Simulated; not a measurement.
# The antisite P_Al in AlP (F-43m) at charge +1, part 2 of 2

How does the lattice of AlP (F-43m) respond to P_Al at charge +1, and which states lie at the filling edge? The model is a cell of 64 host atoms with 1 Al taken out and 1 P put in.

Plane-wave PAW DFT, LDA; relaxation and single points of a defect supercell at fixed charge in a uniform background.

So far: Set-up; Relaxing the atoms, LDA.

### Step 3. Single point on the relaxed structure

Level of this step: plane-wave PAW DFT, LDA; single point of a charged defect supercell on the structure relaxed with LDA.

The relaxed structure is kept and the sampling changed to a 2×2×2 shifted mesh. This run also reports how far each state near the gap is spread, and the spin density at the nuclei.

The sampling is now a 2×2×2 shifted mesh.

qp1_M1.point/input.yaml

```yaml
crystal:
  checkpoint: "../qp1_M1.relax_smeared.run"
  host: checkpoint
total_charge: 1
basis:
  ecutwfc: 420
  xc_grid: 2
hamiltonian:
  xc: lda
kpoints:
  mp_grid: { grid: [2, 2, 2], shift: [0.5, 0.5, 0.5] }
magnetization:
  spin_polarized: true
  initial_magnetization: 1
  spin_locking: { lock_magnetization: hard }
scf:
  occupations: { method: fermi_dirac, width: 0.01 }
  max_iter: 60
output:
  forces: true
  eigenvalues: true
  charged_corrections:
    epsilon: 8.31
    static_epsilon: 10.54
    defect_position: [0.5, 0.5, 0.5]
  eigenstates: { localisation: true }
  populations: true
  efg: {}
checkpoint:
  write: "../qp1_M1.point.run"
  compress: false
  write_wavefunctions: false
  write_every: 100000
```

Started as:

```sh
> dft run input.yaml --threads 4 --pin off --max-ram 9420MiB --backend cpu --events-out ev --progress --plain --runs-dir out
```

Numbers of over 12 decimals in the logs are rounded to 6 here.

Log:

```text
[...]
crystal.checkpoint: the structure is that of <dir>, a `relax` run, at its step 4: its result, under lda at a charge of 1 e; 64 atoms read, 0 with a starting moment; no density is read with it (checkpoint.read); crystal.structure_sha256 for this input is
[...]
Crystal: 64 atoms, lattice volume = 1283.528 Å³
Basis set: ecut = 420 eV, 25173 PW (Γ), exchange–correlation on 150×150×150 points (8 copies of the dense FFT grid, shifted against one another)
Bands: 193, of which v1, the nominal top of the filled ones, is band 129 counted from 1 (128 counted from 0)
Symmetry: 1 space group operations
[...]
k-points: 4 of 8 (time reversal used)
[...]
Starting moments: Σ|m| = 1 μB on 64 of 64 sites
[...]
SCF iter   1: F=—  HF=-39912.903199 eV  |F-HF|=—  |Δ(HF+E_count)|=         —  Δρ=2.46e-2 (↑2.42e-2 ↓2.46e-2)  dr2=4.40e1  dr2_m=1.67e-2  M=1.000 μB ∫|m|=1.000 μB  β_m=0.30  ethr=3.10e-3  ⟨swp⟩=9.0  Hψ=8776  notcnv=0  defer=215
[...]
SCF iter   9: F=-39897.755748 eV  HF=-39897.755748 eV  |F-HF|=5.97e-8  |Δ(HF+E_count)|=   8.48e-8  Δρ=8.67e-7 (↑8.67e-7 ↓8.34e-7)  dr2=9.47e-8  dr2_m=2.51e-11  M=1.000 μB ∫|m|=1.019 μB  ethr=3.89e-11  ⟨swp⟩=19.8  Hψ=11850  notcnv=0
SCF 1 converged in 9 iterations: F = -39897.755748 eV  dr2 = 9.47e-8
[...]
SCF converged after 9 iterations
Stability checked in part: among states of this total moment the steps that led to this state did not find it unstable. No probe was made; neither looks for a lower state of another moment (fixed_total_moment; see scf.lower_state_search)
Magnetization: 1.0000 μB (129.0000 up, 128.0000 down)
Absolute magnetization: 1.0193 μB (∫|ρ↑−ρ↓|, with the PAW one-centre terms)
[...]
Per-site moments (μB) at R_I (Å): [(0.000146464, 0.970588), (0.000199201, 0.969698), (0.000200588, 0.969735), [... 61 left out ...]
Free energy (F): -39897.755748 eV
[...]
Internal energy: -39897.755748 eV  (E = F + TS)
E sigma→0 (E₀):  -39897.755748 eV
Fermi energy:    6.256131 (↑ 6.498357, ↓ 5.592043) eV
[...]
--- Forces (eV/Å), atoms counted from 1 ---
  atom   1  Al     0.00009869    -0.00056829     0.00001743
  atom   2  Al    -0.02117099     0.00144712    -0.00055811
  [... 5 atoms left out ...]
  atom   8  P     -0.04090993    -0.03738236     0.03725062
  [... 10 atoms left out ...]
  atom  19  Al     0.01417280     0.01440307    -0.00655998
  [... 11 atoms left out ...]
  atom  31  P     -0.03396534     0.03611780    -0.03690261
  [... 2 atoms left out ...]
  atom  34  Al     0.00659734     0.01299134    -0.01385028
  [... 9 atoms left out ...]
  atom  44  Al    -0.01272187    -0.00711114    -0.01304466
  [... 1 atom left out ...]
  atom  46  P      0.03561973     0.04038581     0.03515163
  [... 3 atoms left out ...]
  atom  50  Al    -0.00790561     0.01467039     0.01358760
  atom  51  Al    -0.01304898     0.01317765     0.00845093
  [... 1 atom left out ...]
  atom  53  P      0.03777630    -0.03750319    -0.04088902
  [... 3 atoms left out ...]
  atom  57  P      0.00080314     0.00018426     0.00055861
  [... 7 atoms left out ...]
  max |Σ_I F_I| component: 2.33e-6 eV/Å
--- PAW observables at the nuclei: V_zz in 10²¹ V/m², potentials from the cell's mean, atoms counted from 1 ---
  [... 14 lines on atoms farther from the defect left out ...]
  atom   8  P  V_zz =    +9.406290   η = 0.0004   by run symmetry: allowed
            electrostatic potential = -1492.918460 V   contact ρ = 15879.828603 e/Å³   contact ρ_s (e/Å³): all electrons +0.643022, valence +0.626550
  [... 20 lines on atoms farther from the defect left out ...]
  atom  19  Al V_zz =    +1.046591   η = 0.2353   by run symmetry: allowed
[...]
atom  31  P  V_zz =    +9.407685   η = 0.0003   by run symmetry: allowed
[...]
atom  34  Al V_zz =    +1.046245   η = 0.2365   by run symmetry: allowed
[...]
atom  44  Al V_zz =    +1.043694   η = 0.2349   by run symmetry: allowed
[...]
atom  46  P  V_zz =    +9.408076   η = 0.0005   by run symmetry: allowed
[...]
atom  50  Al V_zz =    +1.044585   η = 0.2325   by run symmetry: allowed
[...]
atom  51  Al V_zz =    +1.042936   η = 0.2329   by run symmetry: allowed
[...]
atom  53  P  V_zz =    +9.405041   η = 0.0005   by run symmetry: allowed
[...]
atom  57  P  V_zz =    -0.003421   η = 0.9901   by run symmetry: allowed
[...]
--- Charged-cell corrections in eV (Makov–Payne, q = +1.000 e, ε = 8.310 of the electrons, 10.540 with the ions) ---
[...]
E_corr1          = +0.226199  (monopole, q²α_M/2εL)
  F Makov-Payne    = n/a  (the rows are of the electrons' constant alone; dft place-levels tells what screens the charge)
[...]
--- Band table (eV; the first three rows and the last of 8) ---
[...]
[... further k-points left out ...]
--- Löwdin populations: 64 sites ---
  site symbol       q [e]    m [muB]
     0     Al      2.6145     0.0010
     1     Al      2.6145     0.0015
  [... 5 atoms left out ...]
     7      P      5.1636     0.1056
  [... 10 atoms left out ...]
    18     Al      2.6231     0.0071
  [... 11 atoms left out ...]
    30      P      5.1639     0.1066
  [... 2 atoms left out ...]
    33     Al      2.6231     0.0072
  [... 9 atoms left out ...]
    43     Al      2.6231     0.0072
  [... 1 atom left out ...]
    45      P      5.1637     0.1060
  [... 3 atoms left out ...]
    49     Al      2.6231     0.0072
    50     Al      2.6231     0.0072
  [... 1 atom left out ...]
    52      P      5.1637     0.1058
  [... 3 atoms left out ...]
    56      P      4.6454     0.2012
  [... 7 atoms left out ...]
  spilling = 0.007710 (of n_electrons = 257.000000)
```

Run time: 2.7 min. Hardware: 4 threads of Arm Neoverse V1, shared host; peak memory 4.7 GiB; 11 min of CPU time.

Under LDA at a 2×2×2 shifted mesh the largest force component on this structure is 0.04 eV/Å.

From eigenstates.tsv, first k-point; energies on the run's zero. The participation number counts the atoms that a state is spread over, of 64; bands count from 0.

```csv
spin,band,energy (eV),occupation,participation,largest share on,share
down,122,4.327,1.00,47.9,P61,0.04
down,123,4.553,1.00,39.8,P22,0.07
down,124,4.553,1.00,39.8,P13,0.06
down,125,4.604,1.00,44.7,P32,0.03
down,126,4.866,1.00,48.7,P7,0.03
down,127,4.866,1.00,48.7,P5,0.03
down,128,6.311,0.00,15.3,P57,0.13
down,129,6.839,0.00,44.4,P57,0.08
down,130,6.840,0.00,44.4,P57,0.08
down,131,6.940,0.00,34.0,P8,0.09
down,132,7.457,0.00,36.1,P57,0.10
up,123,4.544,1.00,39.2,P22,0.07
up,124,4.544,1.00,39.2,P13,0.06
up,125,4.597,1.00,44.7,P32,0.03
up,126,4.857,1.00,48.5,P7,0.03
up,127,4.857,1.00,48.5,P5,0.03
up,128,6.200,1.00,14.6,P57,0.13
up,129,6.803,0.00,39.6,P57,0.09
up,130,6.803,0.00,39.6,P57,0.09
up,131,6.891,0.00,29.9,P57,0.11
up,132,7.412,0.00,34.9,P57,0.11
up,133,7.412,0.00,34.9,P57,0.11
```

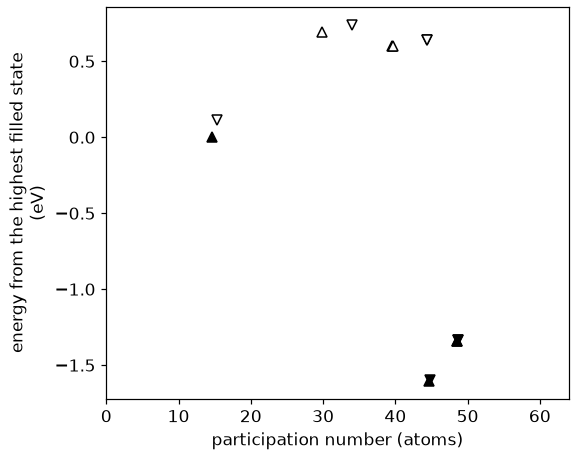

States next to the filling edge at the first k-point: energy against spread. Filled marks are occupied, open marks empty; triangles up and down are the spins.

Under LDA at the first k-point of a 2×2×2 shifted mesh, the highest filled state is spin up, spread over 15 of 64 atoms, and the lowest empty one, 0.11 eV above it, is spin down, spread over 15 of 64 atoms.

Löwdin populations of the atoms near the centre, and their excess over far atoms of the same element, which can also hold differences between inequivalent host sites (the log counts sites from 0):

```csv
atom,distance from the centre (Å),electrons,excess
P57,0.00,4.645,-0.658
P53,2.29,5.164,-0.139
P8,2.29,5.164,-0.139
P46,2.29,5.164,-0.139
P31,2.30,5.164,-0.139
Al51,3.84,2.623,0.008
Al34,3.84,2.623,0.008
Al50,3.84,2.623,0.008
```

The largest moments in the atoms' spheres: P57 0.11, P31 0.05, P46 0.05, P53 0.05, P8 0.05, Al33 0.01 μB.

Isotropic hyperfine couplings from the contact spin densities (Fermi contact term with core polarisation, no dipolar part), the largest:

```csv
atom,isotope,distance from the centre (Å),contact spin density (e/Å³),A (MHz)
P57,31P,0.00,10.4,2779.6
P31,31P,2.30,0.651,174.7
P53,31P,2.29,0.646,173.3
P46,31P,2.29,0.645,173.2
P8,31P,2.29,0.643,172.6
Al9,27Al,7.68,0.203,35.1
Al33,27Al,7.68,0.203,35.0
Al17,27Al,7.68,0.203,35.0
P47,31P,5.90,0.104,27.9
P55,31P,5.90,0.104,27.9
```

From the caveats of place-levels on the LDA run of this state at a 2×2×2 shifted mesh, each cut to its opening words:

- charge +1 (1 μB): it parts from the run at its places by a charge that spreads by about 2 Å along one vector (1.9 Å or more is wide), by the spins about the atoms, where the [...]

### Step 4. Results

| Item | Value |
| --- | --- |
| charge | +1 |
| total moment | 1.00 μB, locked in the input |
| energy gained in the first finished relaxation of this state as set up | 1.10 eV, from the randomly displaced start |
| largest displacement from the ideal sites | 0.06 Å |
| neighbours of P57 | P 2.29, P 2.29, P 2.29, P 2.29, Al 3.84, Al 3.84, Al 3.84, Al 3.84, Al 3.84, Al 3.84, Al 3.84, Al 3.84, Al 3.84, Al 3.84 Å |
| correction by place-levels, image charge and alignment (LDA) | 0.19 eV |
| move of P57 off its site | 0.00 Å |
| highest filled state at the first k-point | spin up, spread over 15 of 64 atoms |
| lowest empty state at the first k-point | 0.11 eV above it, spin down, spread over 15 of 64 atoms |
| largest contact hyperfine coupling | 2780 MHz (31P, P57) |

In words: At charge +1 the cell relaxes by 1.10 eV from its start (a figure that depends in part on that start) in its first finished relaxation; after the last one (LDA) atoms stand up to 0.06 Å from the ideal sites; at the first k-point the highest filled state is spread over 15 of 64 atoms and the lowest empty one lies 0.11 eV above it. place-levels (LDA) holds charge +1 at 1 μB, and puts (+1/0) at 1.06 eV above the valence top, with a gap of 1.42 eV. The energy fell by 1.103 eV from the randomly displaced start; against the sites as typed, P8 ends farthest off, by 0.06 Å, once the mean shift is taken out. Against a neutral run at the same places, place-levels reads the difference in charge as wide (2.05 Å where it is widest against the cell, wide from 1.88 Å); the carrier so read can be that of either run. Keep in mind: LDA makes the gap too small and tends to spread out bound carriers.

[Logs are printed without paths, hosts, clocks, repeated set-up lines and the standing remarks that a program may print on its own settings, such as how far it seeks lower states.]

[Hosts, paths, dates, database ids (printed as entryN), source tags and the programs' standing remarks are cut or masked in the printed files.]

[A defect's name tells the site on which it was built; relaxed atoms can leave that site.]

[For some hosts the program warned that the k-mesh of the response run may be too coarse for force constants and the static dielectric constant; such warnings are not shown here.]
